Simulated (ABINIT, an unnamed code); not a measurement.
# A GW chain in ABINIT: TiO2 (Anatase)

Aim: the G0W0 gap of TiO2 (Anatase) on PBE, step by step.

Main program and level: ABINIT 10.8.3; PBE and many-body steps on it, plane waves.

**The experiments to reproduce.**

- Gap 3.87 eV: direct optical gap from Tauc plot; UV-vis absorption, Tauc plot; film (thin TiO2 layer grown by atomic layer deposition) (“Development of 2-in-1 Sensors for the Safety Assessment of Lithium-Ion Batteries via Early Detection of Vapors Produced by Electrolyte Solvents”, 2023, pmc:10251352).

- Gap 3.15 eV: indirect optical gap from Tauc plot; UV-Vis absorption, Tauc plot; 300 K; film (hydrothermal mesoporous TiO2 film, mainly anatase) (“Preparation of Carbon Nanotube/TiO2 Mesoporous Hybrid Photoanode with Iron Pyrite (FeS2) Thin Films Counter Electrodes for Dye-Sensitized Solar Cell”, 2016, pmc:4886676).

- Gap 3.2 eV: optical gap from Tauc plot; UV-visible absorption, Tauc plot; powder (multilayered microparticles from annealing Ti3C2Tx MXene in air at 550 C) (“Band Engineering versus Catalysis: Enhancing the Self-Propulsion of Light-Powered MXene-Derived Metal–TiO2 Micromotors To Degrade Polymer Chains”, 2023, pmc:10788834).

- Gap 3.17 eV: gap from valence band edge and flat band potential; valence-band XPS and Mott-Schottky plots; film (“Enhancement of Titania Photoanode Performance by Sandwiching Copper between Two Titania Layers”, 2020, pmc:7579609).

- Gap 3.98 eV: direct quasiparticle gap around Gamma; experiment quoted from earlier work; bulk crystal (anatase, value from earlier experiment) (quoted in “Giant exciton Mott density in anatase TiO2”, 2020, arxiv:2007.10051).

This is a selection; 13 further reports are not listed.

## (1) The starting structure

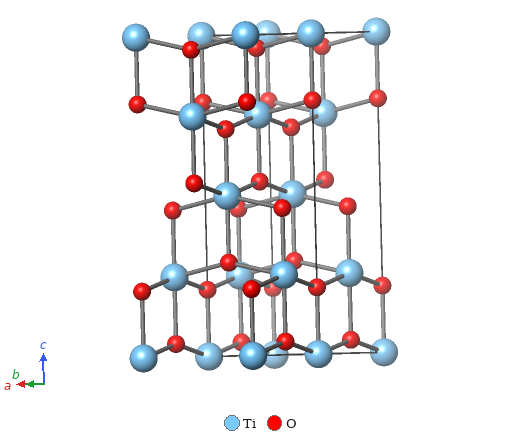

The cell as given, from a free direction (titanium blue, oxygen red). 1×2×1 cells are drawn. This picture shows the conventional cell, with its axes. Some periodic images of atoms are drawn too.

The cell and positions come from the Crystallography Open Database and are kept as given unless a step says otherwise.

## (2) Ground state

This step: ABINIT 10.8.3; DFT, PBE, plane waves, norm-conserving pseudopotentials.

The ground-state density comes first.

Contents of run.abi:

```
acell 3*1.0 Angstrom
rprim 
  -1.892100000000 1.892100000000 4.757300000000
  1.892100000000 -1.892100000000 4.757300000000
  1.892100000000 1.892100000000 -4.757300000000
ntypat 2
znucl 22 8
natom 6
typat 1 1 2 2 2 2
xred 
  0.000000000000 0.000000000000 0.000000000000
  0.750000000000 0.250000000000 0.500000000000
  0.208100000000 0.208100000000 0.000000000000
  0.958100000000 0.458100000000 0.500000000000
  0.541900000000 0.041900000000 0.500000000000
  0.791900000000 0.791900000000 0.000000000000
pp_dirpath "pseudos"
pseudos "Ti.upf, O.upf"
ecut 38
ngkpt 8 8 8
nshiftk 1
shiftk 0 0 0
kptopt 1
chksymbreak 0
nband 31
occopt 1
tolvrs 1e-10
nstep 60
prtwf 0
optforces 0
optstress 0
indata_prefix "in"
outdata_prefix "out"
tmpdata_prefix "tmp"
```

Launch:

```sh
$ OMP_NUM_THREADS=1 mpirun -n 4 abinit run.abi > log
```

Numbers of over 12 decimals in the logs are rounded to 6 here.

The program printed:

```text
.Version 10.8.3 of ABINIT. v10.8.2 released Aug 2026.

 Symmetries : space group I4_1/a m d (#141); Bravais tI (body-center tetrag.)
================================================================================
 Values of the parameters that define the memory need of the present run
     intxc =       0    ionmov =       0      iscf =       7    lmnmax =       6
     lnmax =       6     mgfft =      60  mpssoang =       3    mqgrid =    3001
     natom =       6  nloc_mem =       1    nspden =       1   nspinor =       1
    nsppol =       1      nsym =      16    n1xccc =    2501    ntypat =       2
    occopt =       1   xclevel =       2
-    mband =          31        mffmem =           1         mkmem =          15
       mpw =        5174          nfft =      216000          nkpt =          59
================================================================================
  Rough estimation (10% accuracy) of disk space for files :
================================================================================

--------------------------------------------------------------------------------
------------- Echo of variables that govern the present computation ------------
--------------------------------------------------------------------------------
 -outvars: echo values of preprocessed input variables --------
            acell      1.8897261259E+00  1.8897261259E+00  1.8897261259E+00 Bohr

      chksymbreak           0
             ecut      3.80000000E+01 Hartree
-          fftalg         312

              ixc     -101130
              kpt      0.00000000E+00  0.00000000E+00  0.00000000E+00
                       1.25000000E-01  0.00000000E+00  0.00000000E+00
                       2.50000000E-01  0.00000000E+00  0.00000000E+00
                       3.75000000E-01  0.00000000E+00  0.00000000E+00
                       5.00000000E-01  0.00000000E+00  0.00000000E+00
                       1.25000000E-01  1.25000000E-01  0.00000000E+00
                       2.50000000E-01  1.25000000E-01  0.00000000E+00
                       3.75000000E-01  1.25000000E-01  0.00000000E+00
                       5.00000000E-01  1.25000000E-01  0.00000000E+00
   [... 39 further rows ...]
                       5.00000000E-01  5.00000000E-01  2.50000000E-01
                      -3.75000000E-01  5.00000000E-01  2.50000000E-01
                       outvar_i_n : Printing only first  50 k-points.
         kptrlatt        8    0    0      0    8    0      0    0    8
          kptrlen      5.72088128E+01
P           mkmem          15
            natom           6
            nband          31
            ngfft          60      60      60
             nkpt          59
            nstep          60
             nsym          16
           ntypat           2
              occ      2.000000  2.000000  2.000000  2.000000  2.000000  2.000000
                       2.000000  2.000000  2.000000  2.000000  2.000000  2.000000
                       2.000000  2.000000  2.000000  2.000000  2.000000  2.000000
                       2.000000  2.000000  2.000000  2.000000  2.000000  2.000000
                       0.000000  0.000000  0.000000  0.000000  0.000000  0.000000
                       0.000000
        optforces           0
        optstress           0
            prtwf           0
            rprim     -1.8921000000E+00  1.8921000000E+00  4.7573000000E+00
[...]
spgroup         141

           tolvrs      1.00000000E-10

             xred      0.0000000000E+00  0.0000000000E+00  0.0000000000E+00
[...]
znucl       22.00000    8.00000

================================================================================

 chkinp: Checking input parameters for consistency.

================================================================================
== DATASET  1 ==================================================================
-   mpi_nproc: 4, omp_nthreads: 1 (-1 if OMP is not activated)

--- !DatasetInfo
iteration_state: {dtset: 1, }
dimensions: {natom: 6, nkpt: 59, mband: 31, nsppol: 1, nspinor: 1, nspden: 1, mpw: 5174, }
cutoff_energies: {ecut:  38.0, pawecutdg:  -1.0, }
electrons: {nelect:   4.80000000E+01, charge:   0.00000000E+00, occopt:   1.00000000E+00, tsmear:   1.00000000E-02, }

 Real(R)+Recip(G) space primitive vectors, cartesian coordinates (Bohr,Bohr^-1):
 R(1)= -3.5755508  3.5755508  8.9899941  G(1)=  0.0000000  0.1398386  0.0556174
 R(2)=  3.5755508 -3.5755508  8.9899941  G(2)=  0.1398386  0.0000000  0.0556174
 R(3)=  3.5755508  3.5755508 -8.9899941  G(3)=  0.1398386  0.1398386  0.0000000
 Unit cell volume ucvol=  4.5973260E+02 bohr^3
 Angles (23,13,12)=  1.39434593E+02  1.39434593E+02  5.87128032E+01 degrees

 getcut: wavevector=  0.0000  0.0000  0.0000  ngfft=  60  60  60
         ecut(hartree)=     38.000   => boxcut(ratio)=   2.09654

--- Pseudopotential description ------------------------------------------------
- Ti Generated using ONCVPSP code by D. R. Hamann
- 22.00000  12.00000  171031                  znucl, zion, pspdat
12 -101130 2 -1 1586                          pspcod,pspxc,lmax,lloc,mmax
     nproj     2     2     2
  pspatm : epsatm=   14.68144553
         --- l  ekb(1:nproj) -->
[...]
pspatm: atomic psp has been read  and splines computed

- O Generated using ONCVPSP code by D. R. Hamann
-  8.00000   6.00000  171031                  znucl, zion, pspdat
12 -101130 2 -1 936                           pspcod,pspxc,lmax,lloc,mmax
     nproj     2     2     1
  pspatm : epsatm=    6.19545534
         --- l  ekb(1:nproj) -->
[...]
2   -1.331955
 pspatm: atomic psp has been read  and splines computed

   2.59894620E+03                                ecore*ucvol(ha*bohr**3)
--------------------------------------------------------------------------------

_setup2: Arith. and geom. avg. npw (full set) are    5144.521    5144.508

================================================================================

--- !BeginCycle
iteration_state: {dtset: 1, }
solver: {iscf: 7, nstep: 60, nline: 4, wfoptalg: 0, }
tolerances: {tolvrs: 1.00E-10, }

     iter   Etot(hartree)      deltaE(h)  residm     vres2
 ETOT  1  -184.25053615772    -1.843E+02 1.789E-01 5.806E+03
 ETOT  2  -169.22952346364     1.502E+01 3.310E-02 1.074E+05
 ETOT  3  -185.09374339807    -1.586E+01 6.369E-02 1.178E+03
 ETOT  4  -185.13374783111    -4.000E-02 2.969E-02 7.933E+02
 ETOT  5  -185.17691978169    -4.317E-02 8.883E-03 3.523E+02
 ETOT  6  -185.20328327921    -2.636E-02 7.994E-03 1.248E+02
 ETOT  7  -185.21684615150    -1.356E-02 9.812E-03 5.011E-01
 ETOT  8  -185.21644688677     3.993E-04 3.527E-03 4.450E+00
 ETOT  9  -185.21694590563    -4.990E-04 5.257E-03 1.333E-02
 ETOT 10  -185.21694807583    -2.170E-06 1.529E-03 3.513E-03
 ETOT 11  -185.21694836342    -2.876E-07 2.358E-03 4.757E-04
 ETOT 12  -185.21694843110    -6.767E-08 1.489E-03 8.758E-06
 ETOT 13  -185.21694843255    -1.451E-09 1.503E-03 9.279E-07
 ETOT 14  -185.21694843268    -1.326E-10 1.171E-03 1.898E-07
 ETOT 15  -185.21694843272    -3.570E-11 1.078E-03 1.463E-08
 ETOT 16  -185.21694843270     1.299E-11 9.046E-04 1.771E-10
 ETOT 17  -185.21694843270     2.643E-12 6.730E-04 2.814E-11

 At SCF step   17       vres2   =  2.81E-11 < tolvrs=  1.00E-10 =>converged.

--- !ResultsGS
iteration_state: {dtset: 1, }
comment   : Summary of ground state results
lattice_vectors:
- [ -3.5755508,   3.5755508,   8.9899941, ]
- [  3.5755508,  -3.5755508,   8.9899941, ]
- [  3.5755508,   3.5755508,  -8.9899941, ]
lattice_lengths: [  10.31451,   10.31451,   10.31451, ]
lattice_angles: [139.435, 139.435,  58.713, ] # degrees, (23, 13, 12)
lattice_volume:   4.5973260E+02
convergence: {deltae:  2.643E-12, res2:  2.814E-11, residm:  6.730E-04, diffor:  0.000E+00, }
etotal    :  -1.85216948E+02
entropy   :   0.00000000E+00
fermie    :   1.50508157E-01
cartesian_stress_tensor: null
pressure_GPa: null
xred      :
- [  0.0000E+00,   0.0000E+00,   0.0000E+00, Ti]
- [  7.5000E-01,   2.5000E-01,   5.0000E-01, Ti]
- [  2.0810E-01,   2.0810E-01,  -3.2879E-19,  O]
- [  9.5810E-01,   4.5810E-01,   5.0000E-01,  O]
- [  5.4190E-01,   4.1900E-02,   5.0000E-01,  O]
- [  7.9190E-01,   7.9190E-01,  -1.2512E-18,  O]
cartesian_forces: null
force_length_stats: {min: null, max: null, mean: null, }

 Integrated electronic density in atomic spheres:
 ------------------------------------------------
 Atom  Sphere_radius  Integrated_density
[...]
================================================================================

 ----iterations are completed or convergence reached----

 Mean square residual over all n,k,spin=   51.304E-07; max=  67.304E-05
 reduced coordinates (array xred) for    6 atoms
[...]
0.750000000000      0.250000000000      0.500000000000
       0.208100000000      0.208100000000     -0.000000000000
       0.958100000000      0.458100000000      0.500000000000
       0.541900000000      0.041900000000      0.500000000000
       0.791900000000      0.791900000000     -0.000000000000
 rms dE/dt=  0.0000E+00; max dE/dt=  0.0000E+00; dE/dt below (all hartree)
    1       0.000000000000      0.000000000000      0.000000000000
    2       0.000000000000      0.000000000000      0.000000000000
    3       0.000000000000      0.000000000000      0.000000000000
    4       0.000000000000      0.000000000000      0.000000000000
    5       0.000000000000      0.000000000000      0.000000000000
    6       0.000000000000      0.000000000000      0.000000000000

 cartesian coordinates (angstrom) at end:
    1      0.000000     0.000000     0.000000
    2      0.000000     1.892100     2.378650
    3      0.000000    -0.000000     1.979988
    4      0.000000     1.892100     4.358638
    5     -0.000000     1.892100     0.398662
    6      0.000000    -0.000000     7.534612
 length scales=  1.889726125908  1.889726125908  1.889726125908 bohr
              =  1.000000000000  1.000000000000  1.000000000000 angstroms
 prteigrs : about to open file out_EIG
 Fermi (or HOMO) energy (hartree) =   0.15051   Average Vxc (hartree)=  -0.39712
 Eigenvalues (hartree) for nkpt=  59  k points:
 kpt#   1, nband= 31, wtk=  0.00195, kpt=  0.0000  0.0000  0.0000 (reduced coord)
  -1.91852   -1.91628   -1.05463   -1.04582   -1.04582   -1.04316   -1.04316   -1.04004
  -0.49493   -0.45758   -0.45221   -0.43977    0.00708    0.01145    0.01145    0.02632
   0.07584    0.07584    0.07756    0.12347    0.12360    0.12360    0.13465    0.13465
   0.23084    0.25826    0.29978    0.29979    0.30088    0.30090    0.34599
 prteigrs : prtvol=0 or 1, do not print more k-points.

--- !EnergyTerms
iteration_state     : {dtset: 1, }
comment             : Components of total free energy in Hartree
kinetic             :  9.01527161159873E+01
hartree             :  5.04271879315837E+01
xc                  : -3.41780206858849E+01
Ewald energy        : -1.22088434587365E+02
psp_core            :  5.65316920799711E+00
local_psp           : -1.66739904690232E+02
non_local_psp       : -8.44366172478659E+00
total_energy        : -1.85216948432700E+02
total_energy_eV     : -5.04000992310415E+03
band_energy         : -2.23631716003221E+01

== END DATASET(S) ==============================================================
================================================================================

 -outvars: echo values of variables after computation  --------
           etotal     -1.8521694843E+02
            nband          31
             nkpt          59
          spgroup         141
 [... the other variables as echoed above ...]

 Calculation completed.
```

Elapsed: 3.1 min, on 4 MPI ranks of Arm Neoverse V2, shared host; peak memory 0.65 GiB; 13 min of CPU time.

Numbers from this step:

```
total energy               : -5040.0099 eV
gap                        : 2.186 eV
k of the valence top       : -0.375, 0.375, 0
k of the conduction bottom : 0, 0, 0
least direct gap           : 2.492 eV
```

The gap is indirect, with the least direct gap 0.31 eV higher.

(Part 1 of 3 ends here.)

[Paths, hosts, dates, memory and timing lines, banners, echoed tables and standing remarks are left out of the program output.]

[Logs are printed without paths, hosts, clocks, repeated set-up lines and the standing remarks that a program may print on its own settings, such as how far it seeks lower states.]

[Runs of the session that timed out or met a known fault of the program may be left out.]

[Hosts, paths, dates, database ids (printed as entryN), source tags and the programs' standing remarks are cut or masked in the printed files.]

[G0W0 gaps are taken among the corrected bands and points alone; a level outside them can change the order at an edge.]

[Where the unnamed code stands beside ABINIT at settings called matched, ABINIT's density can come from a denser mesh and the files from another edition; pairs whose starting gaps differed by over 0.03 eV were left out, so agreement reads better than it is.]
